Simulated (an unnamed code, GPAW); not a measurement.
**MgSe (model structure) sheet: optical absorption**

A sheet has no bulk dielectric constant, so the results for MgSe (model structure) are given per area. The structure is a model built here, which may or may not match a known phase. The cell is first relaxed with the unnamed code.

Program: GPAW 26.7.0. Level of theory: DFT, PBE, plane-wave PAW (GPAW data sets), scalar-relativistic, RPA, optical limit. Results are calculated unless marked as measured.

**1. The structure**

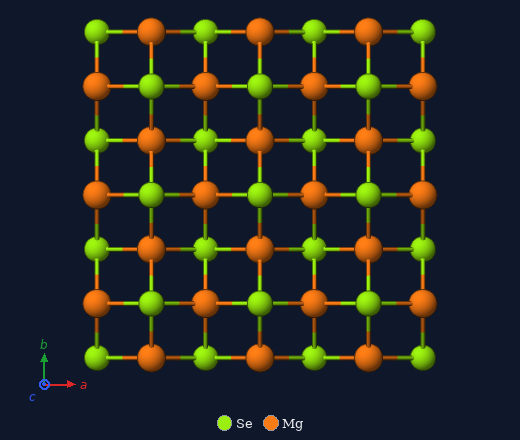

Start, viewed from above; selenium green, magnesium orange. 3×3×1 cells are drawn. Some periodic images of atoms are drawn too.

The cell holds 4 atoms: 2 Se and 2 Mg. Its edges and angles: a = 4.398 Å, b = 4.398 Å, c = 30.203 Å, α = 90.0°, β = 90.0°, γ = 90.0°. All Zn replaced by Mg in a single layer of ZnSe. Vacuum lies along c. The height across the vacuum is the one that the program set for its solve, not the one typed.

**2. Relaxation**

Spectra hang on bond lengths, so the cell is first brought to its minimum.

This step: DFT, PBE, plane-wave PAW, default files, scalar-relativistic, relaxation (unnamed code).

File input.yaml:

```yaml
crystal:
  lattice:
    - [4.39795698, 0.0, 0.0]
    - [0.0, 4.39795698, 0.0]
    - [0.0, 0.0, 18.9900116]
  atoms:
    - { symbol: Se, position: [0.0, 0.0, 0.41571124] }
    - { symbol: Se, position: [0.5, 0.5, 0.58428876] }
    - { symbol: Mg, position: [0.0, 0.5, 0.5] }
    - { symbol: Mg, position: [0.5, 0.0, 0.5] }
  periodic: [true, true, false]
kpoints:
  mp_grid: { grid: [5, 5, 1] }
scf:
  occupations: { method: fermi_dirac, width: 0.05 }
hamiltonian:
  xc: pbe
output:
  forces: true
  stress: true
  write_density: true
  write_potential: true
  elf: true
  volumetric_format: npy
relax:
  f_tol: 0.02
  max_steps: 50
  cell: {}
```

Command:

```sh
dft run input.yaml --threads 1 --pin off --max-ram 4096MiB --backend cpu --events-out ev --progress --plain --runs-dir out
```

Numbers of over 12 decimals in the logs are rounded to 6 here.

Log:

```text
Warning: crystal.periodic: the lattice vector that does not repeat stood 0.000° off the slab's normal, 18.990 Å along it as the deck builds it. The run solves the slab on a vector along the normal, 30.203 Å long, with every atom where it was (on the deck's vector they left 15.79 Å outside them, and the widest stretch free of ions among them is 1.60 Å). A fractional position that the run reports is one of the run's ce [...]
crystal.periodic: the lattice vector that does not repeat stood 0.000° off the slab's normal, 18.990 Å along it as the deck builds it. The run solves the slab on a vector along the normal, 30.203 Å long, with every atom where it was (on the deck's vector they left 15.79 Å outside them, and the widest stretch free of ions among them is 1.60 Å). A fractional position that the run reports is one of the run's cell, which [...]
Engine: dft, aarch64-unknown-linux-gnu
Pseudopotentials: kind: paw
Pseudopotential: Se, paw, valence charge 16, recommended cutoff 420 eV (normal), Se.paw
Pseudopotential: Mg, paw, valence charge 10, recommended cutoff 420 eV (normal), Mg.paw
Functional definition: PBE
  parameter kappa = 0.804
  parameter beta = 0.066725
  exchange = pbe_x(kappa = kappa, mu = beta*pi^2/3)
  correlation = pbe_c(beta = beta)
Crystal: 4 atoms, lattice volume = 584.179 Å³
Basis set: ecut = 420 eV, 11493 PW (Γ), exchange–correlation on 60×60×432 points (8 copies of the dense FFT grid, shifted against one another)
Bands: 32, of which v1, the nominal top of the filled ones, is band 26 counted from 1 (25 counted from 0)
Symmetry: 16 space group operations
Space group: P4/nmm (ITA 129), of the structure as read, at distance tolerance 8.4e-5 Å
k-points: 6 of 25
Non-local potential: Se, projectors of the file, l = 0: 2, l = 1: 2, l = 2: 3, l = 3: 1
Non-local potential: Mg, projectors of the file, l = 0: 3, l = 1: 2, l = 2: 1
PAW form: soft (Blöchl's): semilocal exchange-correlation on the pseudo side does not see the compensation charge
PAW one-centre angular grid: Se, 590 points (default); XC on 64 Gauss nodes
PAW one-centre angular grid: Mg, 110 points (default); XC on 64 Gauss nodes
Initial density: superposition of atomic densities (neutral atoms: chi_scale 0, normalization atom), corrected by the library's trained network
Initial wavefunctions: pseudopotential atomic-orbital guess
Functional: x = pbe(κ = 0.804, μ = 0.219515), c = pbe(β = 0.066725)
SCF iter   1: F=—  HF=-14789.934696 eV  |F-HF|=—  |Δ(HF+E_count)|=         —  Δρ=5.05e-4  dr2=3.49e-3  ethr=1.77e-3  ⟨swp⟩=15.2  Hψ=1196  notcnv=0
preconditioner: auto → Resta (q_TF=auto, 1.823 Å⁻¹)  ε∞=1.4  [insulator: Δε(μ)=3.184 eV  Ē_g=9.229 eV  σ=0.050 eV  W_gap=1.00  n_scr=60 (ndim 8)  ℏωp=6.1 eV  f_vac=0.790  D(μ)=0.00/eV (n_scr^D=0)  ε∞_Penn≈1.4  vacuum switching on, ρ_ref=6.2e-3 e/Å³]
SCF iter   2: F=—  HF=-14789.933227 eV  |F-HF|=—  |Δ(HF+E_count)|=   1.47e-3  Δρ=2.35e-4  dr2=6.24e-4  ethr=6.72e-6  ⟨swp⟩=4.7  Hψ=445  notcnv=0  defer=11
SCF iter   3: F=—  HF=-14789.934766 eV  |F-HF|=—  |Δ(HF+E_count)|=   1.54e-3  Δρ=9.18e-5  dr2=1.56e-4  ethr=1.20e-6  ⟨swp⟩=2.8  Hψ=288  notcnv=0  defer=10
SCF iter   4: F=—  HF=-14789.934938 eV  |F-HF|=—  |Δ(HF+E_count)|=   1.73e-4  Δρ=2.72e-5  dr2=9.32e-6  ethr=3.00e-7  ⟨swp⟩=3.0  Hψ=258  notcnv=0  defer=10
SCF iter   5: F=—  HF=-14789.934985 eV  |F-HF|=—  |Δ(HF+E_count)|=   4.61e-5  Δρ=1.01e-5  dr2=5.76e-7  ethr=1.79e-8  ⟨swp⟩=3.8  Hψ=371  notcnv=0  defer=10
SCF iter   6: F=-14789.934985 eV  HF=-14789.934985 eV  |F-HF|=2.13e-7  |Δ(HF+E_count)|=   3.98e-7  Δρ=1.53e-6  dr2=2.88e-8  ethr=1.92e-10  ⟨swp⟩=13.0  Hψ=1420  notcnv=0
SCF 1 converged in 6 iterations: F = -14789.934985 eV  dr2 = 2.88e-8
  greatest PAW one-centre occupation: 1.000 electrons in one spin orbital (limit 2), on the Mg atom at site 3 (counted from 0), in its partial waves of l = 0
relax step   1: F+E_penalty+E_count = -14789.93498523 eV  Δ(F+E_penalty+E_count) = +0.000e0 eV  max|allowed force component| = 1.245e0 eV/Å  Δτ_max = 0.0000 Å  P = -0.908 N/m  Ω = 584.179 Å³  fix = [c, alpha, beta]  reactions: c +0.000 N/m  (6 SCF iters, dr2 threshold 1.00e-7 eV, accepted)
Crystal: 4 atoms, lattice volume = 585.483 Å³
Basis set: ecut = 420 eV, 11557 PW (Γ), exchange–correlation on 60×60×432 points (8 copies of the dense FFT grid, shifted against one another)
Initial density: handed on by an earlier stage of this run
Initial wavefunctions: those handed on with the density
iter 1 solved again at ethr=1.95e-4 eV; its pass at ethr=3.10e-3 eV (dr2=1.02e-1 eV) is discarded
SCF iter   1: F=—  HF=-14790.226615 eV  |F-HF|=—  |Δ(HF+E_count)|=         —  Δρ=2.76e-3  dr2=1.03e-1  ethr=1.95e-4  ⟨swp⟩=2.7  Hψ=1049  notcnv=0  defer=1
preconditioner: auto → Resta (q_TF=auto, 1.822 Å⁻¹)  ε∞=1.4  [insulator: Δε(μ)=3.492 eV  Ē_g=9.652 eV  σ=0.050 eV  W_gap=1.00  n_scr=60 (ndim 8)  ℏωp=6.1 eV  f_vac=0.800  D(μ)=0.00/eV (n_scr^D=0)  ε∞_Penn≈1.4  vacuum switching on, ρ_ref=6.8e-3 e/Å³]
SCF iter   2: F=—  HF=-14790.200369 eV  |F-HF|=—  |Δ(HF+E_count)|=   2.62e-2  Δρ=1.24e-3  dr2=8.45e-3  ethr=1.95e-4  ⟨swp⟩=3.8  Hψ=306  notcnv=0
SCF iter   3: F=—  HF=-14790.198901 eV  |F-HF|=—  |Δ(HF+E_count)|=   1.47e-3  Δρ=5.30e-4  dr2=1.56e-3  ethr=1.62e-5  ⟨swp⟩=3.0  Hψ=302  notcnv=0  defer=2
SCF iter   4: F=—  HF=-14790.198957 eV  |F-HF|=—  |Δ(HF+E_count)|=   5.53e-5  Δρ=1.18e-4  dr2=7.47e-5  ethr=3.00e-6  ⟨swp⟩=2.3  Hψ=270  notcnv=0  defer=2
SCF iter   5: F=—  HF=-14790.199011 eV  |F-HF|=—  |Δ(HF+E_count)|=   5.39e-5  Δρ=3.62e-5  dr2=6.82e-6  ethr=1.44e-7  ⟨swp⟩=3.0  Hψ=381  notcnv=0  defer=2
SCF iter   6: F=-14790.199014 eV  HF=-14790.199013 eV  |F-HF|=3.00e-7  |Δ(HF+E_count)|=   2.71e-6  Δρ=5.10e-6  dr2=1.25e-7  ethr=7.69e-10  ⟨swp⟩=11.7  Hψ=1620  notcnv=0
SCF 2 converged in 6 iterations: F = -14790.199014 eV  dr2 = 1.25e-7
relax step   2: F+E_penalty+E_count = -14790.19901369 eV  Δ(F+E_penalty+E_count) = -2.640e-1 eV  max|allowed force component| = 9.551e-2 eV/Å  Δτ_max = 0.1949 Å  P = +0.812 N/m  Ω = 585.483 Å³  energy of the carried Pulay correction = -8.014e-6 eV  fix = [c, alpha, beta]  reactions: c +0.000 N/m  (6 SCF iters, dr2 threshold 4.00e-7 eV, accepted)
Crystal: 4 atoms, lattice volume = 598.896 Å³
Basis set: ecut = 420 eV, 11813 PW (Γ), exchange–correlation on 60×60×432 points (8 copies of the dense FFT grid, shifted against one another)
iter 1 solved again at ethr=5.39e-6 eV; its pass at ethr=3.10e-3 eV (dr2=2.80e-3 eV) is discarded
SCF iter   1: F=—  HF=-14790.222306 eV  |F-HF|=—  |Δ(HF+E_count)|=         —  Δρ=5.85e-4  dr2=2.83e-3  ethr=5.39e-6  ⟨swp⟩=3.2  Hψ=1107  notcnv=0
preconditioner: auto → Resta (q_TF=auto, 1.816 Å⁻¹)  ε∞=1.4  [insulator: Δε(μ)=3.431 eV  Ē_g=9.600 eV  σ=0.050 eV  W_gap=1.00  n_scr=60 (ndim 8)  ℏωp=6.1 eV  f_vac=0.803  D(μ)=0.00/eV (n_scr^D=0)  ε∞_Penn≈1.4  vacuum switching on, ρ_ref=6.7e-3 e/Å³]
SCF iter   2: F=—  HF=-14790.221827 eV  |F-HF|=—  |Δ(HF+E_count)|=   4.79e-4  Δρ=2.81e-4  dr2=4.98e-4  ethr=5.39e-6  ⟨swp⟩=2.0  Hψ=235  notcnv=0
SCF iter   3: F=—  HF=-14790.221823 eV  |F-HF|=—  |Δ(HF+E_count)|=   3.97e-6  Δρ=9.18e-5  dr2=1.17e-4  ethr=9.57e-7  ⟨swp⟩=3.0  Hψ=303  notcnv=0
SCF iter   4: F=—  HF=-14790.221900 eV  |F-HF|=—  |Δ(HF+E_count)|=   7.73e-5  Δρ=2.45e-5  dr2=2.76e-6  ethr=2.25e-7  ⟨swp⟩=2.2  Hψ=250  notcnv=0
SCF iter   5: F=-14790.221902 eV  HF=-14790.221902 eV  |F-HF|=2.00e-7  |Δ(HF+E_count)|=   1.84e-6  Δρ=4.50e-6  dr2=1.18e-7  ethr=7.69e-10  ⟨swp⟩=14.0  Hψ=1790  notcnv=0
SCF 3 converged in 5 iterations: F = -14790.221902 eV  dr2 = 1.18e-7
relax step   3: F+E_penalty+E_count = -14790.22190180 eV  Δ(F+E_penalty+E_count) = -2.289e-2 eV  max|allowed force component| = 3.096e-2 eV/Å  Δτ_max = 0.0378 Å  P = +0.510 N/m  Ω = 598.896 Å³  energy of the carried Pulay correction = -8.944e-5 eV  fix = [c, alpha, beta]  reactions: c +0.000 N/m  (5 SCF iters, dr2 threshold 4.00e-7 eV, accepted)
[...]
relax step   4: F+E_penalty+E_count = -14790.23366752 eV  Δ(F+E_penalty+E_count) = -1.177e-2 eV  max|allowed force component| = 1.454e-2 eV/Å  Δτ_max = 0.0419 Å  P = +0.024 N/m  Ω = 617.410 Å³  energy of the carried Pulay correction = -1.989e-4 eV  fix = [c, alpha, beta]  reactions: c +0.000 N/m  (5 SCF iters, dr2 threshold 3.73e-7 eV, accepted)
Basis set: ecut = 420 eV, 12093 PW (Γ), exchange–correlation on 64×64×432 points (8 copies of the dense FFT grid, shifted against one another)
Initial wavefunctions: pseudopotential atomic-orbital guess (no wavefunctions were taken with the density)
iter 1 solved again at ethr=2.18e-6 eV; its pass at ethr=3.10e-3 eV (dr2=1.14e-3 eV) is discarded
SCF iter   1: F=—  HF=-14790.211613 eV  |F-HF|=—  |Δ(HF+E_count)|=         —  Δρ=2.63e-4  dr2=1.53e-5  ethr=2.18e-6  ⟨swp⟩=4.3  Hψ=1723  notcnv=0
preconditioner: auto → Resta (q_TF=auto, 1.806 Å⁻¹)  ε∞=1.4  [insulator: Δε(μ)=3.334 eV  Ē_g=9.547 eV  σ=0.050 eV  W_gap=1.00  n_scr=60 (ndim 8)  ℏωp=6.0 eV  f_vac=0.805  D(μ)=0.00/eV (n_scr^D=0)  ε∞_Penn≈1.4  vacuum switching on, ρ_ref=6.6e-3 e/Å³]
SCF iter   2: F=—  HF=-14790.226017 eV  |F-HF|=—  |Δ(HF+E_count)|=   1.44e-2  Δρ=1.32e-4  dr2=3.62e-6  ethr=2.93e-8  ⟨swp⟩=4.2  Hψ=342  notcnv=0
SCF iter   3: F=—  HF=-14790.231731 eV  |F-HF|=—  |Δ(HF+E_count)|=   5.71e-3  Δρ=5.84e-5  dr2=1.04e-6  ethr=6.96e-9  ⟨swp⟩=3.3  Hψ=324  notcnv=0
SCF iter   4: F=—  HF=-14790.233769 eV  |F-HF|=—  |Δ(HF+E_count)|=   2.04e-3  Δρ=8.20e-6  dr2=1.33e-7  ethr=1.99e-9  ⟨swp⟩=3.3  Hψ=313  notcnv=0
SCF iter   5: F=—  HF=-14790.233852 eV  |F-HF|=—  |Δ(HF+E_count)|=   8.24e-5  Δρ=1.18e-6  dr2=1.81e-8  ethr=2.56e-10  ⟨swp⟩=3.0  Hψ=329  notcnv=0
SCF iter   6: F=—  HF=-14790.233853 eV  |F-HF|=—  |Δ(HF+E_count)|=   1.47e-6  Δρ=2.65e-7  dr2=4.08e-10  ethr=3.48e-11  ⟨swp⟩=3.5  Hψ=350  notcnv=0
SCF iter   7: F=-14790.233853 eV  HF=-14790.233853 eV  |F-HF|=9.68e-9  |Δ(HF+E_count)|=   3.43e-7  Δρ=5.07e-8  dr2=1.87e-11  ethr=1.00e-12  ⟨swp⟩=22.2  Hψ=1475  notcnv=0
SCF 5 converged in 7 iterations: F = -14790.233853 eV  dr2 = 1.87e-11
relax step   5: F+E_penalty+E_count = -14790.23385343 eV  Δ(F+E_penalty+E_count) = -1.859e-4 eV  max|allowed force component| = 1.451e-2 eV/Å  Δτ_max = 0.0000 Å  P = +0.023 N/m  Ω = 617.410 Å³  fix = [c, alpha, beta]  reactions: c +0.000 N/m  stress off target by 2.33e-2 N/m on what of the cell is left free  SCF on the basis re-selected at this cell (its energy is not comparable with the rows above)  (7 SCF iters)
basis re-selected at this cell: Δ(F+E_penalty+E_count) = -1.859e-4 eV, ΔP = -0.000 N/m vs the last step (what re-selecting the basis moved, of the pressure what is left beyond the Pulay correction that the steps carried, after the strain that the cell walked since its last selection, with what the two solves' SCF thresholds leave and, on support functions, any second-order correction that the steps lacked; it is no measure of the basis error at this ecutwfc). The dense FFT grid was sized anew with the basis: this SCF ran on 32×32×216 points, the steps before it on 30×30×216, so part of this shift can come from that change (see relax.cell in the input reference). [rest of the remark cut]
WARN: The output density's exchange-correlation potential varies sharply where the density is thin. Do not read a vacuum level from v_tot or v_xc, or from such a field of the output density. On a cell that repeats whose density bears no net charge and no dipole along the vacuum's axis use v_es (v_loc + v_h of the components); under efield.dipole_correction with no amplitude use v_es + v_field, which holds any externa [...]
SCF converged after 7 iterations
Free energy (F): -14790.233853 eV
Harris-Foulkes:  -14790.233853 eV  (|F-HF|=9.68e-9)
Internal energy: -14790.233853 eV  (E = F + TS)
E sigma→0 (E₀):  -14790.233853 eV
Fermi energy:    -4.830766 eV
--- Per-component energies (eV) ---
  E_band       = -2103.408827
  E_kinetic    = 389.890542
  E_local      = -83593.151182  (includes V_loc(G=0)·N_el)
  E_nonlocal   = -1001.833472
  E_hartree    = 40995.585076
  E_xc         = -267.395249
  E_vxc        = -272.350173  (∫ρ·V_xc dr)
  E_paw        = -4406.884621  (= ΣΔE_a)
  E_vpaw       = 382.865994  (= ΣTr[D̂ρ^β])
  E_aug_tail   = -0.001182  (compensation charges beyond the density's cutoff)
  E_ewald      = 33093.556234
  E_smearing   = -0.000000  (= −TS)
  E_closure    = -0.000000  (closes the sum)
  Σ components = -14790.233853   (vs F -14790.233853, Δ=0.00e0)
--- Forces (eV/Å), atoms counted from 1 ---
  atom   1  Se     0.00000000     0.00000000     0.01451220
  atom   2  Se     0.00000000     0.00000000    -0.01451220
  atom   3  Mg     0.00000000     0.00000000     0.00000000
  atom   4  Mg     0.00000000     0.00000000     0.00000000
  max |Σ_I F_I| component: 0.00e0 eV/Å
--- 2D stress c σ (N/m, compression-positive) ---
        0.023292       0.000000       0.000000
        0.000000       0.023292       0.000000
        0.000000       0.000000       0.000000
  P = ½ c Tr σ = 0.0233 N/m
--- Band table (eV; the first three rows and the last of 6) ---
  k-point 0: bands = [... 22 lower, -8.0649, -6.9359, -6.8166, -6.8166, -3.1944, -2.5163, -2.4454, -0.4549 (-0.4569°), ... 2 higher]
  k-point 1: bands = [... 22 lower, -7.9257, -7.0461, -6.8917, -6.7046, -2.5406, -2.4438, -1.4540 (-1.4540°), -0.3735 (-0.3740°), ... 2 higher]
  k-point 2: bands = [... 22 lower, -7.5653, -7.1548, -6.9592, -6.6902, -2.3071, -2.0023, -0.1881 (-0.1881°), -0.1380, ... 2 higher]
  k-point 5: bands = [... 22 lower, -7.9910, -7.5287, -7.4074, -7.0185, -1.9603, -1.7422, -0.2095, -0.1604, ... 2 higher]
  ° read free of the cell's end (the report's vacuum.weakly_bound_levels)
--- Relaxed structure (4 steps of the walk, 4 accepted, 1 SCFs on fresh bases) ---
  F+E_penalty+E_count = -14790.23385343 eV   max|allowed force component| = 1.451e-2 eV/Å   (the final SCF, on the basis selected at the relaxed cell)
  cell:  # Å, volume = 617.4099 Å³
    - [4.521315, 0, 0.0]
    - [0, 4.521315, 0.0]
    - [0.0, 0.0, 30.202578]
  atoms:
    - { symbol: Se, position: [0, 0, 0.270473] }
    - { symbol: Se, position: [0.5, 0.5, 0.358282] }
    - { symbol: Mg, position: [0, 0.5, 0.314377] }
    - { symbol: Mg, position: [0.5, 0, 0.314377] }
```

The job ended after 33 s (1 thread of Arm Neoverse V2, shared host; peak memory 0.71 GiB).

With the open boundary the program solves in a cell lengthened to 30.2 Å along the normal; volumes below are of that cell.

Step by step:

```tsv
step	energy less that of the first step (eV)	largest force component (eV/Å)	volume (Å³)
1	0.0000	1.2450	584.18
2	-0.2640	0.0955	585.48
3	-0.2869	0.0310	598.90
4	-0.2987	0.0145	617.41
5*	-0.2989	0.0145	617.41
```

Relaxation steps marked * repeat the geometry before them on a plane-wave basis chosen anew for their cell, so energy and pressure can jump there.

The run keeps the 16 symmetry operations that it works with, so distortions that break them were not tested.

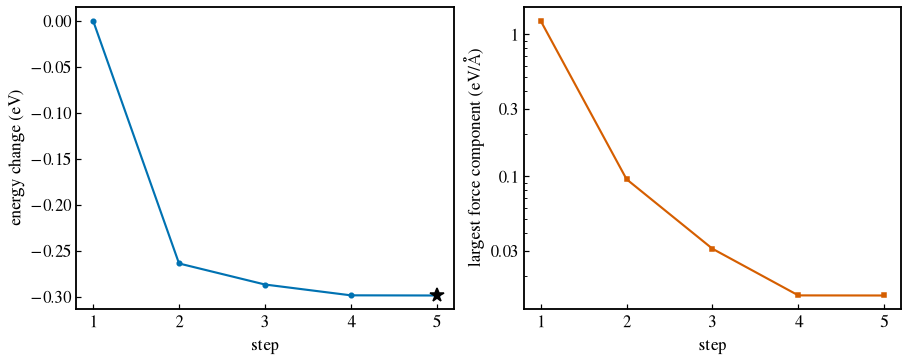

Energy and largest force along the relaxation. Stars mark steps on a basis chosen anew.

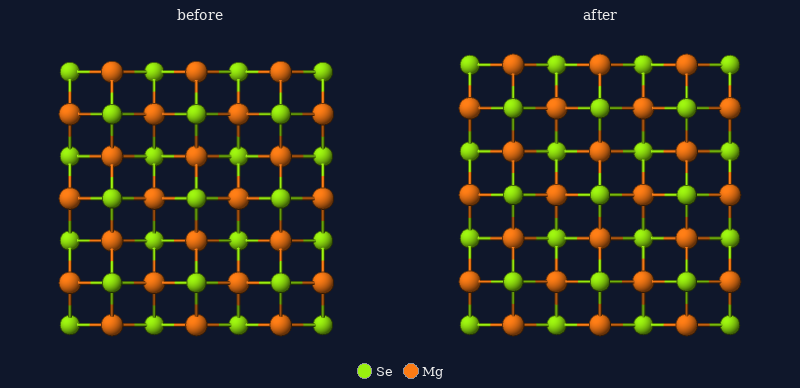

Before and after, at one scale.

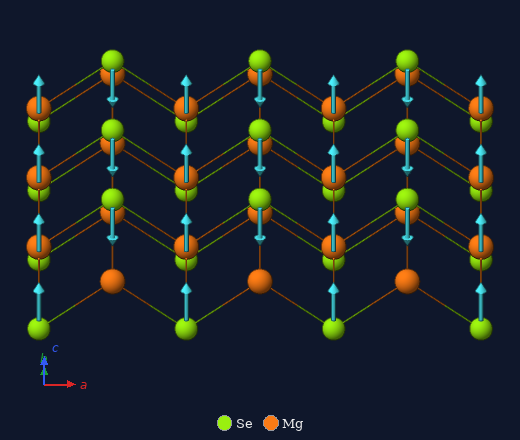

Displacements in the relaxation, exaggerated, measured against the changing cell; the longest in the cell stands for 0.27 Å. 3×3×1 cells are drawn. Some periodic images of atoms are drawn too.

```tsv
cell as run	before	after	change
a (Å)	4.398	4.521	+2.8 %
b (Å)	4.398	4.521	+2.8 %
```

The atoms that moved most (Å, along periodic axes as changes of fractional coordinates times the final cell, across vacuum about the mean position):

```tsv
atom	dx	dy	dz	length
Se1	0.000	0.000	0.275	0.275
Se2	0.000	0.000	-0.275	0.275
```

The relaxed structure:

```xyz
4
Lattice="4.5213 0.0000 0.0000 0.0000 4.5213 0.0000 0.0000 0.0000 30.2026" Properties=species:S:1:pos:R:3
Se    0.0000    0.0000    8.1690
Se    2.2607    2.2607   10.8210
Mg    0.0000    2.2607    9.4950
Mg    2.2607    0.0000    9.4950
```

The relaxation ends with a largest force component of 0.015 eV/Å.

[end of part 1 of 2]

[Machine, clock and banner lines and Python warnings are left out of the logs.]

[Logs are printed without paths, hosts, clocks, repeated set-up lines and the standing remarks that a program may print on its own settings, such as how far it seeks lower states.]

[Hosts, paths, dates, database ids (printed as entryN), source tags and the programs' standing remarks are cut or masked in the printed files.]
